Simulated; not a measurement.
# Au (fcc): from the first guess to the electronic structure

Aim: bring Au (fcc) to zero pressure, then compute its bands, density of states and charges. Whether the element takes this structure at low temperature is a separate question.

Method: DFT LDA, scalar-relativistic, plane waves, PAW.

**What was measured.**

From “Mechanisms for carbon adsorption on Au(110)-(2*1): A work function analysis”, 2018, arxiv:1805.06931, for a bulk crystal of Au at 298 K: lattice constant a 4.078 Å.

The runs below are set against these values where they give the same quantity.

### 1 The system as given

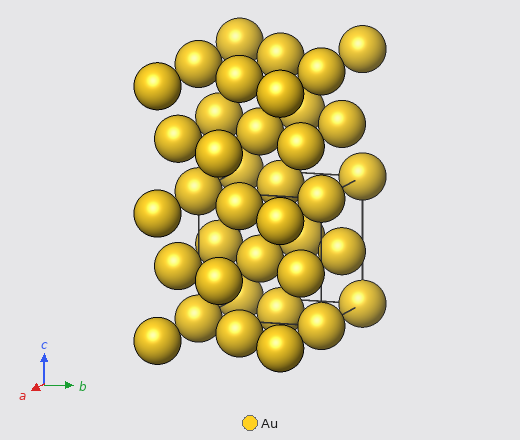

Start, viewed slightly off an axis; gold amber. 2×1×2 cells are drawn. Atoms on the faces are drawn again on the opposite ones. The cell drawn here is the conventional one.

Structure file:

```cif
data_structure
_symmetry_space_group_name_H-M 'P 1'
_symmetry_Int_Tables_number 1
_cell_length_a 2.8850
_cell_length_b 2.8850
_cell_length_c 2.8850
_cell_angle_alpha 60.000
_cell_angle_beta 60.000
_cell_angle_gamma 60.000
_cell_volume 16.98
loop_
_atom_site_label
_atom_site_type_symbol
_atom_site_fract_x
_atom_site_fract_y
_atom_site_fract_z
_atom_site_occupancy
Au1 Au 0.00000 0.00000 0.00000 1
```

### 2 The first run

The input, input.yaml:

```yaml
crystal:
  lattice:
    - [0.0, 2.04, 2.04]
    - [2.04, 0.0, 2.04]
    - [2.04, 2.04, 0.0]
  atoms:
    - { symbol: Au, position: [0.0, 0.0, 0.0] }
basis:
  ecutwfc: 420
  ecutrho_ratio: 4
kpoints:
  mp_grid: { grid: [18, 18, 18] }
hamiltonian:
  xc: lda
scf:
  occupations: { method: gaussian, width: 0.05 }
output:
  forces: true
  stress: true
  eigenvalues: true
```

The program printed, shortened:

```text
Warning: RAYON_NUM_THREADS=4 ignored (pool sized by the plan → 4); use --threads N
[...]
Pseudopotentials: kind: paw
Pseudopotential: Au, paw, valence charge 19, recommended cutoff 420 eV (normal), Au.paw
Functional definition: SPW92
[...]
Crystal: 1 atoms, lattice volume = 16.979 Å³
Basis set: ecut = 420 eV, 331 PW (Γ)
Bands: 14, of which v1, the nominal top of the filled ones, is band 10 counted from 1 (9 counted from 0)
Symmetry: 48 space group operations
Space group: Fm-3m (ITA 225), of the structure as read, at distance tolerance 2.6e-5 Å
k-points: 195 of 5832
[...]
SCF iter   1: F=—  HF=-12864.951084 eV  |F-HF|=—  |Δ(HF+E_count)|=         —  Δρ=7.97e-3  dr2=6.68e-3  ethr=1.77e-3  ⟨swp⟩=4.7  Hψ=13944  notcnv=0
[...]
SCF iter   6: F=-12864.949059 eV  HF=-12864.949059 eV  |F-HF|=7.28e-12  |Δ(HF+E_count)|=  9.20e-10  Δρ=2.30e-7  dr2=1.74e-12  ethr=2.49e-11  ⟨swp⟩=3.0  Hψ=9086  notcnv=0
[...]
SCF converged after 6 iterations
Free energy (F): -12864.949059 eV
[...]
E sigma→0 (E₀):  -12864.948809 eV
Entropy (-TS):   -0.000501 eV (-0.501 meV/atom)
Fermi energy:    20.323778 eV
[...]
--- Forces (eV/Å), atoms counted from 1 ---
  atom   1  Au     0.00000000     0.00000000    -0.00000000
[...]
--- Stress (GPa, compression-positive) ---
       -4.228197       0.000000       0.000000
        0.000000      -4.228197       0.000000
        0.000000      -0.000000      -4.228197
  P = ⅓ Tr σ = -4.2282 GPa (-42.282 kbar)
--- Band table (eV; the first three rows and the last of 195) ---
  k-point 0: bands = ["-85.2451", "-36.4639", "-36.4639", "-36.4639", "10.3656", "15.6513", "15.6513", "15.6513", "17.2029", "17.2029", "34.8283", "38.7841", "38.7841", "38.7841"]
[...]
```

Wall time 1 s (4 threads of an x86-64 CPU, shared host); peak memory 0.36 GiB.

Result: volume 16.979 Å³/atom, pressure -4.23 GPa, metallic.

### 3 Volume 16.501 Å³/atom

input.yaml, as its differences from that of step 2:

```diff
@@ -2,5 +2,5 @@
   lattice:
-    - [0.0, 2.04, 2.04]
-    - [2.04, 0.0, 2.04]
-    - [2.04, 2.04, 0.0]
+    - [0.0, 2.020649197, 2.020649197]
+    - [2.020649197, 0.0, 2.020649197]
+    - [2.020649197, 2.020649197, 0.0]
   atoms:
```

The program printed, shortened:

```text
Warning: RAYON_NUM_THREADS=4 ignored (pool sized by the plan → 4); use --threads N
[...]
[... 3 set-up lines as earlier in the session ...]
[...]
Crystal: 1 atoms, lattice volume = 16.501 Å³
Basis set: ecut = 420 eV, 331 PW (Γ)
Bands: 14, of which v1, the nominal top of the filled ones, is band 10 counted from 1 (9 counted from 0)
[... 1 set-up line as earlier in the session ...]
Space group: Fm-3m (ITA 225), of the structure as read, at distance tolerance 2.5e-5 Å
k-points: 195 of 5832
[...]
SCF iter   1: F=—  HF=-12864.956031 eV  |F-HF|=—  |Δ(HF+E_count)|=         —  Δρ=7.92e-3  dr2=6.21e-3  ethr=1.77e-3  ⟨swp⟩=4.8  Hψ=14020  notcnv=0
[...]
SCF iter   6: F=-12864.954102 eV  HF=-12864.954102 eV  |F-HF|=3.64e-12  |Δ(HF+E_count)|=  8.71e-10  Δρ=2.05e-7  dr2=3.03e-12  ethr=1.99e-11  ⟨swp⟩=3.1  Hψ=8836  notcnv=0
[...]
SCF converged after 6 iterations
Free energy (F): -12864.954102 eV
[...]
E sigma→0 (E₀):  -12864.953863 eV
Entropy (-TS):   -0.000479 eV (-0.479 meV/atom)
Fermi energy:    21.144131 eV
[...]
--- Forces (eV/Å), atoms counted from 1 ---
  atom   1  Au    -0.00000000     0.00000000     0.00000000
[...]
--- Stress (GPa, compression-positive) ---
        1.021561      -0.000000      -0.000000
        0.000000       1.021561      -0.000000
       -0.000000      -0.000000       1.021561
  P = ⅓ Tr σ = 1.0216 GPa (10.216 kbar)
--- Band table (eV; the first three rows and the last of 195) ---
  k-point 0: bands = ["-84.5402", "-35.7506", "-35.7506", "-35.7506", "10.8669", "16.2999", "16.2999", "16.2999", "17.9307", "17.9307", "35.5921", "39.7109", "39.7109", "39.7109"]
[...]
```

Run time: 0.93 s. Hardware: 4 threads of an x86-64 CPU, shared host; peak memory 0.38 GiB.

This gives: volume 16.501 Å³/atom, pressure 1.02 GPa, no gap.

### 4 Volume 16.588 Å³/atom

input.yaml, as its differences from that of step 3:

```diff
@@ -2,5 +2,5 @@
   lattice:
-    - [0.0, 2.020649197, 2.020649197]
-    - [2.020649197, 0.0, 2.020649197]
-    - [2.020649197, 2.020649197, 0.0]
+    - [0.0, 2.0242108135, 2.0242108135]
+    - [2.0242108135, 0.0, 2.0242108135]
+    - [2.0242108135, 2.0242108135, 0.0]
   atoms:
```

The program printed, shortened:

```text
Warning: RAYON_NUM_THREADS=4 ignored (pool sized by the plan → 4); use --threads N
[...]
[... 3 set-up lines as earlier in the session ...]
[...]
Crystal: 1 atoms, lattice volume = 16.588 Å³
Basis set: ecut = 420 eV, 331 PW (Γ)
Bands: 14, of which v1, the nominal top of the filled ones, is band 10 counted from 1 (9 counted from 0)
[... 2 set-up lines as earlier in the session ...]
k-points: 195 of 5832
[...]
SCF iter   1: F=—  HF=-12864.956340 eV  |F-HF|=—  |Δ(HF+E_count)|=         —  Δρ=7.91e-3  dr2=6.25e-3  ethr=1.77e-3  ⟨swp⟩=4.8  Hψ=14019  notcnv=0
[...]
SCF iter   6: F=-12864.954375 eV  HF=-12864.954375 eV  |F-HF|=1.82e-12  |Δ(HF+E_count)|=  2.69e-10  Δρ=1.48e-7  dr2=8.81e-13  ethr=8.96e-12  ⟨swp⟩=2.8  Hψ=8631  notcnv=0
[...]
SCF converged after 6 iterations
Free energy (F): -12864.954375 eV
[...]
E sigma→0 (E₀):  -12864.954130 eV
Entropy (-TS):   -0.000492 eV (-0.492 meV/atom)
Fermi energy:    20.990315 eV
[...]
--- Forces (eV/Å), atoms counted from 1 ---
  atom   1  Au     0.00000000    -0.00000000    -0.00000000
[...]
--- Stress (GPa, compression-positive) ---
       -0.017695       0.000000       0.000000
        0.000000      -0.017695       0.000000
        0.000000       0.000000      -0.017695
  P = ⅓ Tr σ = -0.0177 GPa (-0.177 kbar)
--- Band table (eV; the first three rows and the last of 195) ---
  k-point 0: bands = ["-84.6721", "-35.8841", "-35.8841", "-35.8841", "10.7730", "16.1787", "16.1787", "16.1787", "17.7946", "17.7946", "35.4498", "39.5385", "39.5385", "39.5385"]
[...]
```

Run time: 0.91 s. Hardware: 4 threads of an x86-64 CPU, shared host; peak memory 0.37 GiB.

In short: volume 16.588 Å³/atom, pressure -0.02 GPa, metallic.

### 5 The way to zero pressure

```csv
step,level,mesh,relaxed,volume (Å³/atom),pressure (GPa)
2,LDA,18×18×18,nothing,16.979,-4.23
3,LDA,18×18×18,nothing,16.501,1.02
4,LDA,18×18×18,nothing,16.588,-0.02
```

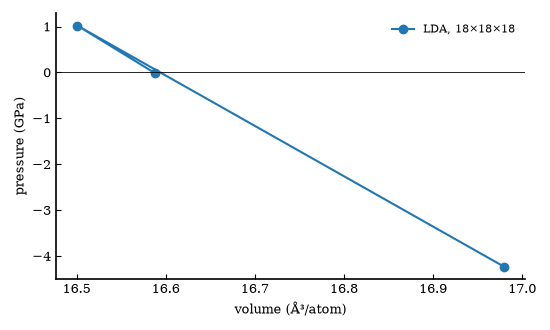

Pressure against volume, run by run.

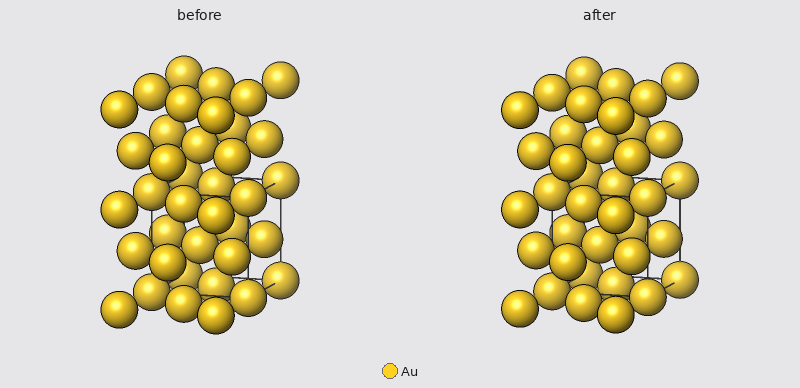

Before and after, drawn at the same scale. Drawn in the start's conventional cell.

How the cell compares, before and after:

| cell as typed | before | after | change |
| --- | --- | --- | --- |
| a (Å) | 2.885 | 2.863 | -0.8 % |
| b (Å) | 2.885 | 2.863 | -0.8 % |
| c (Å) | 2.885 | 2.863 | -0.8 % |
| volume (Å³/atom) | 16.979 | 16.588 | -2.3 % |
| shortest distance (Å) | 2.885 | 2.863 | -0.8 % |
| space group | Fm-3m | Fm-3m | same |

### 6 Bands and density of states at the final cell

input.yaml, as its differences from that of step 4:

```diff
@@ -12,2 +12,7 @@
   mp_grid: { grid: [18, 18, 18] }
+  band_path:
+    path:
+      - [[0.0, 0.0, 0.0], [0.5, 0.0, 0.5], [0.625, 0.25, 0.625]]
+      - [[0.375, 0.375, 0.75], [0.0, 0.0, 0.0], [0.5, 0.5, 0.5], [0.5, 0.25, 0.75], [0.5, 0.0, 0.5]]
+    npoints: 14
 hamiltonian:
@@ -20 +25,4 @@
   eigenvalues: true
+  populations: true
+  dos: { projected: true, de: 0.02, nscf_kmesh: { grid: [27, 27, 27] } }
+  bader: true
```

The program printed:

```text
Warning: RAYON_NUM_THREADS=4 ignored (pool sized by the plan → 4); use --threads N
Engine: dft, x86_64-unknown-linux-gnu
[... 3 set-up lines as earlier in the session ...]
  exchange = slater_x
  correlation = pw_c
Crystal: 1 atoms, lattice volume = 16.588 Å³
Basis set: ecut = 420 eV, 331 PW (Γ)
Bands: 14, of which v1, the nominal top of the filled ones, is band 10 counted from 1 (9 counted from 0)
[... 2 set-up lines as earlier in the session ...]
k-points: 195 of 5832
Non-local potential: Au, projectors of the file, l = 0: 3, l = 1: 2, l = 2: 2, l = 3: 1
PAW form: soft (Blöchl's): semilocal exchange-correlation on the pseudo side does not see the compensation charge
PAW frozen core: Au, regenerated for the run's functional, and the local potential with it (the file was generated under x = pbe(κ = 0.804, μ = 0.2195149727645171), c = pbe(β = 0.06672455060314922))
PAW one-centre angular grid: Au, 590 points (default); XC on 64 Gauss nodes
Initial density: superposition of atomic densities (neutral atoms: chi_scale 0, normalization atom), corrected by the library's trained network
Initial wavefunctions: pseudopotential atomic-orbital guess
Functional: x = slater, c = lda
SCF iter   1: F=—  HF=-12864.956340 eV  |F-HF|=—  |Δ(HF+E_count)|=         —  Δρ=7.91e-3  dr2=6.25e-3  ethr=1.77e-3  ⟨swp⟩=4.8  Hψ=14019  notcnv=0
preconditioner: auto → none  [metal: Δε(μ)=0.031 eV  Ē_g=16.246 eV  σ=0.050 eV  W_gap=0.34  n_scr=8 (ndim 8)  ℏωp=30.2 eV  f_vac=0.000  D(μ)=0.38/eV (n_scr^D=0)  sad-step TF]
SCF iter   2: F=—  HF=-12864.954812 eV  |F-HF|=—  |Δ(HF+E_count)|=   1.53e-3  Δρ=3.86e-3  dr2=1.25e-3  ethr=3.29e-5  ⟨swp⟩=1.3  Hψ=4346  notcnv=0
SCF iter   3: F=—  HF=-12864.954378 eV  |F-HF|=—  |Δ(HF+E_count)|=   4.33e-4  Δρ=3.30e-4  dr2=4.36e-6  ethr=6.58e-6  ⟨swp⟩=2.4  Hψ=3619  notcnv=0
SCF iter   4: F=—  HF=-12864.954375 eV  |F-HF|=—  |Δ(HF+E_count)|=   3.17e-6  Δρ=4.24e-5  dr2=2.57e-7  ethr=2.30e-8  ⟨swp⟩=2.0  Hψ=3856  notcnv=0
iter 5 did not close the SCF: its close was put off for the readings that it lacked (scf_convergence_deferred on its scf_iter line)
SCF iter   5: F=-12864.954375 eV  HF=-12864.954375 eV  |F-HF|=1.09e-9  |Δ(HF+E_count)|=   7.31e-8  Δρ=4.53e-6  dr2=1.70e-9  ethr=1.35e-9  ⟨swp⟩=2.0  Hψ=4439  notcnv=0
SCF iter   6: F=-12864.954375 eV  HF=-12864.954375 eV  |F-HF|=1.82e-12  |Δ(HF+E_count)|=  2.69e-10  Δρ=1.48e-7  dr2=8.81e-13  ethr=8.96e-12  ⟨swp⟩=2.8  Hψ=8631  notcnv=0
SCF 1 converged in 6 iterations: F = -12864.954375 eV  dr2 = 8.81e-13
NSCF: frozen V_eff on 86 k-points
NSCF: frozen V_eff on 560 k-points
SCF converged after 6 iterations
Free energy (F): -12864.954375 eV
Harris-Foulkes:  -12864.954375 eV  (|F-HF|=1.82e-12)
Internal energy: -12864.953884 eV  (E = F + TS)
E sigma→0 (E₀):  -12864.954130 eV
Entropy (-TS):   -0.000492 eV (-0.492 meV/atom)
Fermi energy:    20.990315 eV
--- Per-component energies (eV) ---
  E_band       = -202.169379
  E_kinetic    = 605.587242
  E_local      = -1670.168151  (includes V_loc(G=0)·N_el)
  E_nonlocal   = 81.336081
  E_hartree    = 711.768550
  E_xc         = -227.035987
  E_vxc        = -275.438509  (∫ρ·V_xc dr)
  E_paw        = -9423.428388  (= ΣΔE_a)
  E_vpaw       = -367.024504  (= ΣTr[D̂ρ^β])
  E_aug_tail   = 0.001364  (compensation charges beyond the density's cutoff)
  E_ewald      = -2943.537312
  E_core_change = 0.522718  (= ΣΔE_core)
  E_smearing   = -0.000492  (= −TS)
  E_closure    = 0.000000  (closes the sum)
  Σ components = -12864.954375   (vs F -12864.954375, Δ=0.00e0)
--- Forces (eV/Å), atoms counted from 1 ---
  atom   1  Au     0.00000000     0.00000000     0.00000000
  max |Σ_I F_I| component: 6.16e-32 eV/Å
--- Stress (GPa, compression-positive) ---
       -0.017695       0.000000       0.000000
       -0.000000      -0.017695      -0.000000
       -0.000000       0.000000      -0.017695
  P = ⅓ Tr σ = -0.0177 GPa (-0.177 kbar)
--- Band table (eV; the first three rows and the last of 195) ---
  k-point 0: bands = ["-84.6721", "-35.8841", "-35.8841", "-35.8841", "10.7730", "16.1787", "16.1787", "16.1787", "17.7946", "17.7946", "35.4498", "39.5385", "39.5385", "39.5385"]
  k-point 1: bands = ["-84.6717", "-35.8916", "-35.8853", "-35.8853", "10.8841", "16.1406", "16.2181", "16.2181", "17.7760", "17.7760", "35.5875", "38.8451", "39.6762", "39.6762"]
  k-point 2: bands = ["-84.6705", "-35.9131", "-35.8885", "-35.8885", "11.2084", "16.0438", "16.3212", "16.3212", "17.7380", "17.7380", "35.9179", "37.3850", "40.0679", "40.0679"]
  k-point 194: bands = ["-84.6542", "-36.0598", "-36.0358", "-35.9796", "14.7822", "15.3324", "16.0563", "17.6767", "19.4053", "25.7981", "26.6608", "28.0391", "30.6333", "43.1360"]
--- Löwdin populations: 1 site ---
  site symbol       q [e]
     0     Au     18.8290
  spilling = 0.008999 (of n_electrons = 19.000000)
--- Bader charges: 1 site ---
  site symbol  charge [e]  shift [e]
     0     Au      0.0000     0.0000
  estimated error of the sums over rays = 4.9e-7 e
```

It took 3.4 s on 4 threads of an x86-64 CPU, shared host; peak memory 0.4 GiB.

Result: volume 16.588 Å³/atom, pressure -0.02 GPa, metallic.

Band energies at the corners of the path (eV from the Fermi level), the three nearest on each side:

```csv
point,filled,empty
Γ,-4.81 -3.20 -3.20,
X,-1.97 -1.59 -1.59,0.89 5.94
U,-3.93 -2.90 -2.07,3.86 4.74
K,-3.93 -2.90 -2.07,3.86 4.74
L,-1.93 -1.93 -1.12,3.19
W,-5.31 -3.38 -1.58,4.78 6.37 6.37
```

Empty levels over 7.0 eV, where the set of bands solved is no longer complete, are left out.

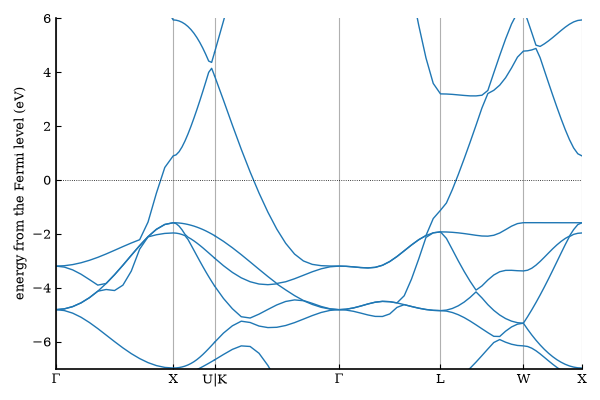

Bands along the path. Levels are joined in order of energy over 14 intervals a leg, so crossings can look like kinks. Deeper bands lie below the window.

Counts of states by energy window, in eV from the Fermi level:

```csv
from,to,total,Au 5d,Au 6s
-7,-6,1.59,1.38,0.20
-6,-5,1.63,1.56,0.05
-5,-4,2.26,2.12,0.10
-4,-3,1.77,1.68,0.06
-3,-2,1.79,1.73,0.04
-2,-1,0.86,0.77,0.07
-1,0,0.28,0.13,0.11
0,1,0.28,0.08,0.12
1,2,0.27,0.05,0.12
2,3,0.25,0.03,0.12
3,4,0.35,0.04,0.20
4,5,0.28,0.02,0.09
5,6,0.36,0.01,0.10
```

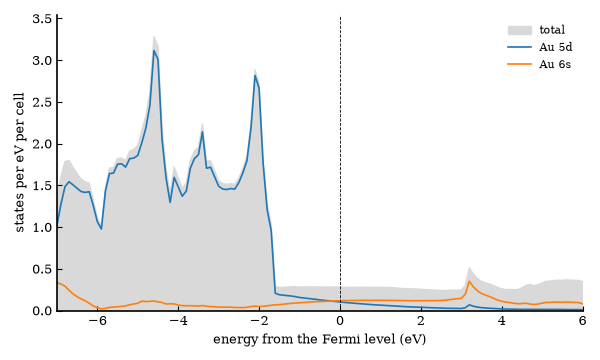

Total and projected density of states, in bins of 0.1 eV; the range shown is -7 to 6 eV.

The projection uses the shells of the potentials' files: it has no valence p orbitals on Au, so such weight is missing from the shares.

### 7 What came out

| quantity | value |
| --- | --- |
| space group | Fm-3m (No. 225) |
| conventional cell | a = 4.048 Å, b = 4.048 Å, c = 4.048 Å, α = 90.00°, β = 90.00°, γ = 90.00° |
| volume | 16.588 Å³/atom |
| pressure | -0.02 GPa |
| gap | none (metal) |
| states at the Fermi level | 0.28 per eV per cell |

Over the 3 runs shown the cell moved from 16.98 to 16.59 Å³/atom, a change of -2.3 %, where the pressure is zero within 0.02 GPa. There is no gap at this level of theory, though with only 0.3 states per eV per cell at the Fermi level. Against the measured lattice constant a of Au, 4.078 Å (298 K; quoted in “Mechanisms for carbon adsorption on Au(110)-(2*1): A work function analysis”, 2018, arxiv:1805.06931), the calculated 4.048 Å is off by -0.7 %. The calculation is for 0 K without zero-point motion. Spin–orbit coupling is left out, though the cell holds Au; in elements this heavy it can shift levels and gaps by tenths of an eV.
